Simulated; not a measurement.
**BHS₂ (singlet): one geometry, many settings at a displaced geometry (v1)**

What do other methods and options give for BHS₂ (singlet) at this geometry, and how long do they take?

Method: the settings change from run to run; program: unnamed code, Gaussian basis.

12 further runs of the same task are left out: 4 that didn't finish, 8 set aside as unsound or not needed. Runs told in other sessions of the task aren't counted.

**1. What is computed**

The geometry is a PBE0/def2-TZVP stationary point (not a proven minimum) with its atoms shifted at random (size 0.040 Å).

4 atoms, charge 0, spin multiplicity 1.

Atoms are counted from 1 here; the program's logs count them from 0.

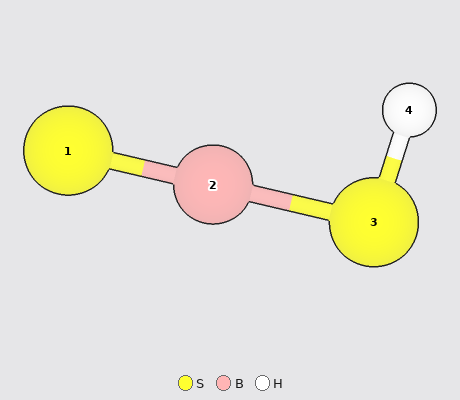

The geometry (sulfur yellow, boron pink, hydrogen white); atoms are numbered from 1 in the order of the file.

**2. CISD/6-31G***

in.yaml reads:

```yaml
crystal:
  periodic: [false, false, false]
  atoms:
    - {symbol: S, position_ang: [0.002345, -0.291946, 2.143182]}
    - {symbol: B, position_ang: [0.001481, -0.315510, 0.522980]}
    - {symbol: S, position_ang: [0.049476, -0.334172, -1.275457]}
    - {symbol: H, position_ang: [-0.053302, 0.941628, -1.390704]}
basis:
  gaussian: {orbitals: "6-31G*"}
correlation: {active_space: {ras: {orbitals: [8, 0, 36], electrons: 16, max_holes: 2, max_particles: 2}, fixed_orbitals: true}}
```

On the command line:

```console
> dft run in.yaml --threads 1 --pin off --events-out ev --progress --plain --max-ram 2393MiB
```

The log of the run:

```text
Functional definition: HF
  name "HF"
  cite "Fock, Z. Phys. 61, 126 (1930) doi:10.1007/BF01340294"
  parent pbe
  exchange = exact_x
  correlation = 0
509 factors; integrals over basis functions are off by at most 8.0e-4 eV
mean field evaluation 1: about -22320.6604 eV, gradient 2.0e1 eV
mean field evaluation 2: about -22320.7136 eV, gradient 2.0e1 eV
mean field evaluation 4: about -22322.3858 eV, gradient 2.4e0 eV
mean field evaluation 8: about -22322.4241 eV, gradient 1.7e-1 eV
mean field -22322.42441033 eV, -820.3339663971 hartree, gradient 2.6e-6 eV, S^2 0.000000; 0 other end points of the search recorded, 0 dependent functions left out
reference -22322.42441033 eV, -820.3339663971 hartree; 19, 19 occupied and 36, 36 virtual orbitals, 509 factors
state -22330.81761995 eV, -820.6424111615 hartree
Total energy: -22330.81761995 eV, -820.6424111615 hartree
```

It took 2.1 s on 1 thread of AMD EPYC 7B13, shared host.

From the report: 118,801 determinants.

**3. BCCD on UHF/cc-pVDZ**

in.yaml, as its differences from that of step 2:

```diff
@@ -8,3 +8,5 @@
 basis:
-  gaussian: {orbitals: "6-31G*"}
-correlation: {active_space: {ras: {orbitals: [8, 0, 36], electrons: 16, max_holes: 2, max_particles: 2}, fixed_orbitals: true}}
+  gaussian: {orbitals: cc-pVDZ}
+magnetization: {spin_polarized: true, initial_magnetization: 0}
+correlation: {method: bccd, electrons: outside_noble_gas}
+scf: {lower_state_search: off}
```

Launched as before.

The log of the run, cut to the lines that bear on the results:

```text
Functional definition: HF
  name "HF"
  cite "Fock, Z. Phys. 61, 126 (1930) doi:10.1007/BF01340294"
  parent pbe
[...]
562 factors; integrals over basis functions are off by at most 1.3e-3 eV
[...]
mean field -22323.69972891 eV, -820.3808334905 hartree, gradient 1.0e-5 eV, S^2 0.000000; 0 other end points of the search recorded, 0 dependent functions left out
11 core orbitals not correlated: weight in the atoms' cores, before any rotation towards them, 1.000 or more for the frozen orbitals, at most 0.000 for the correlated occupied ones
reference -22323.69972891 eV, -820.3808334905 hartree; 8, 8 occupied and 36, 36 virtual orbitals, 562 factors
second order -9.17247534 eV of doubles, -0.00000000 eV of singles
cycle   1  -9.60832121 eV  change   -4.4e-1 eV  update   9.7e-2
[...]
cycle  10  -9.93418022 eV  change    6.8e-6 eV  update   1.3e-5
Total energy: -22333.63390913 eV, -820.7459078799 hartree
Checks for a lower state left out: stability, starts, cluster_reference, orbital_swaps, neighbouring_geometries, increment
```

Wall time 1.7 s (1 thread of AMD EPYC 7B13, shared host).

From the report: ⟨S²⟩ of the determinant 0.000 (pure singlet: 0.00); correlation -9.9342 eV; largest double amplitude 0.08.

**4. BCCD on RHF/cc-pVDZ**

in.yaml, as its differences from that of step 3:

```diff
@@ -9,4 +9,4 @@
   gaussian: {orbitals: cc-pVDZ}
-magnetization: {spin_polarized: true, initial_magnetization: 0}
-correlation: {method: bccd, electrons: outside_noble_gas}
-scf: {lower_state_search: off}
+magnetization: {spin_polarized: false}
+correlation: {method: bccd, electrons: outside_noble_gas, diis_vectors: 1}
+accuracy: high
```

Same command.

The log of the run, cut to the lines that bear on the results:

```text
Functional definition: HF
  name "HF"
  cite "Fock, Z. Phys. 61, 126 (1930) doi:10.1007/BF01340294"
  parent pbe
[...]
1154 factors; integrals over basis functions are off by at most 3.5e-9 eV
[...]
mean field -22323.69976431 eV, -820.3808347911 hartree, gradient 8.1e-8 eV, S^2 0.000000; 0 other end points of the search recorded, 0 dependent functions left out
11 core orbitals not correlated: weight in the atoms' cores, before any rotation towards them, 1.000 or more for the frozen orbitals, at most 0.000 for the correlated occupied ones
reference -22323.69976431 eV, -820.3808347911 hartree; 8, 8 occupied and 36, 36 virtual orbitals, 1154 factors
second order -9.17250600 eV of doubles, -0.00000000 eV of singles
cycle   1  -9.60833211 eV  change   -4.4e-1 eV  update   9.7e-2
[...]
cycle  32  -9.93419810 eV  change   -1.1e-9 eV  update   1.6e-9
Total energy: -22333.63396241 eV, -820.7459098378 hartree
```

Run time: 3 s. Hardware: 1 thread of AMD EPYC 7B13, shared host.

From the report: correlation -9.9342 eV; largest double amplitude 0.08.

**5. FCI/STO-3G**

in.yaml, as its differences from that of step 4:

```diff
@@ -8,5 +8,3 @@
 basis:
-  gaussian: {orbitals: cc-pVDZ}
-magnetization: {spin_polarized: false}
-correlation: {method: bccd, electrons: outside_noble_gas, diis_vectors: 1}
-accuracy: high
+  gaussian: {orbitals: STO-3G}
+correlation: {method: fci, electrons: outside_noble_gas}
```

Same command.

The log of the run:

```text
Functional definition: HF
  name "HF"
  cite "Fock, Z. Phys. 61, 126 (1930) doi:10.1007/BF01340294"
  parent pbe
  exchange = exact_x
  correlation = 0
410 factors; integrals over basis functions are off by at most 3.8e-8 eV
mean field evaluation 1: about -22074.3275 eV, gradient 2.7e1 eV
mean field evaluation 2: about -22074.3447 eV, gradient 2.7e1 eV
mean field evaluation 4: about -22077.4316 eV, gradient 1.7e0 eV
mean field evaluation 8: about -22077.4521 eV, gradient 2.1e-2 eV
mean field -22077.45212712 eV, -811.3314010372 hartree, gradient 2.0e-6 eV, S^2 0.000000; 0 other end points of the search recorded, 0 dependent functions left out
11 core orbitals not correlated: weight in the atoms' cores, before any rotation towards them, 1.000 or more for the frozen orbitals, at most 0.000 for the correlated occupied ones
reference -22077.45212712 eV, -811.3314010372 hartree; 8, 8 occupied and 5, 5 virtual orbitals, 410 factors
state -22081.45626709 eV, -811.4785504670 hartree
Total energy: -22081.45626709 eV, -811.4785504670 hartree
```

Run time: 6 s. Hardware: 1 thread of AMD EPYC 7B13, shared host.

From the report: 1,656,369 determinants, symmetry A.

**6. BCCD(T) on UHF/cc-pVDZ**

in.yaml, as its differences from that of step 5:

```diff
@@ -8,3 +8,6 @@
 basis:
-  gaussian: {orbitals: STO-3G}
-correlation: {method: fci, electrons: outside_noble_gas}
+  gaussian: {orbitals: cc-pVDZ}
+magnetization: {spin_polarized: true, initial_magnetization: 0}
+correlation: {method: bccd_t, electrons: outside_noble_gas}
+scf: {omitted_lower_state_checks: [cluster_reference]}
+output: {forces: true}
```

The command is unchanged.

The log of the run, cut to the lines that bear on the results:

```text
Functional definition: HF
  name "HF"
  cite "Fock, Z. Phys. 61, 126 (1930) doi:10.1007/BF01340294"
  parent pbe
[...]
562 factors; integrals over basis functions are off by at most 1.3e-3 eV
[...]
mean field -22323.69972891 eV, -820.3808334905 hartree, gradient 1.0e-5 eV, S^2 0.000000; 0 other end points of the search recorded, 0 dependent functions left out
11 core orbitals not correlated: weight in the atoms' cores, before any rotation towards them, 1.000 or more for the frozen orbitals, at most 0.000 for the correlated occupied ones
reference -22323.69972891 eV, -820.3808334905 hartree; 8, 8 occupied and 36, 36 virtual orbitals, 562 factors
second order -9.17247534 eV of doubles, -0.00000000 eV of singles
cycle   1  -9.60832121 eV  change   -4.4e-1 eV  update   9.7e-2
[...]
cycle  13  -9.93418407 eV  change    3.1e-7 eV  update   5.9e-7
perturbative correction -0.44389902 eV, -0.0163129881 hartree
[...]
Total energy: -22334.07781200 eV, -820.7622210094 hartree
Atom 0 at     0.002345    -0.291946     2.143182 Å, force    -0.035486    -0.042750     0.735656 eV/Å
Atom 1 at     0.001481    -0.315510     0.522980 Å, force     0.068928     0.126929    -0.898778 eV/Å
Atom 2 at     0.049476    -0.334172    -1.275457 Å, force     0.151232    -2.338976     0.313632 eV/Å
Atom 3 at    -0.053302     0.941628    -1.390704 Å, force    -0.184675     2.254796    -0.150511 eV/Å
Dipole moment:    -0.012671     0.195254    -0.354213 e Å
Checks for a lower state left out: cluster_reference
```

Run time: 8.5 s. Hardware: 1 thread of AMD EPYC 7B13, shared host; peak memory 0.28 GiB.

From the report: ⟨S²⟩ of the determinant 0.000 (pure singlet: 0.00); correlation -10.3781 eV; largest double amplitude 0.08.

**7. The runs in one table**

Where basis and cores are those of an earlier RCCSDT(Q)/cc-pVDZ run (-22334.1346 eV), and the records show the same count of frozen orbitals and kind of state, the miss against it is given; a blank cell means that this couldn't be shown.

| level | correlated | functions | energy (eV) | from RCCSDT(Q) (meV) | time |
| --- | --- | --- | --- | --- | --- |
| CISD/6-31G* | outside noble gas | 55 | -22330.8176 |  | 2.1 s |
| BCCD on UHF/cc-pVDZ | outside noble gas | 55 | -22333.6339 | 500.7 | 1.7 s |
| BCCD on RHF/cc-pVDZ | outside noble gas | 55 | -22333.6340 | 500.6 | 3 s |
| FCI/STO-3G | outside noble gas | 24 | -22081.4563 |  | 6 s |
| BCCD(T) on UHF/cc-pVDZ | outside noble gas | 55 | -22334.0778 | 56.8 | 8.5 s |

**8. Outcome**

```
quantity                          value
    runs                              5
quickest     BCCD on UHF/cc-pVDZ, 1.7 s
 slowest  BCCD(T) on UHF/cc-pVDZ, 8.5 s
```

What this shows: Total energies in different bases, with other cores or another treatment of relativity can't be set against each other. BCCD(T) on UHF/cc-pVDZ took 5 times as long as BCCD on UHF/cc-pVDZ; the jobs differ in more than the method. Among the correlated runs with a miss given, it spans +57 to +501 meV.
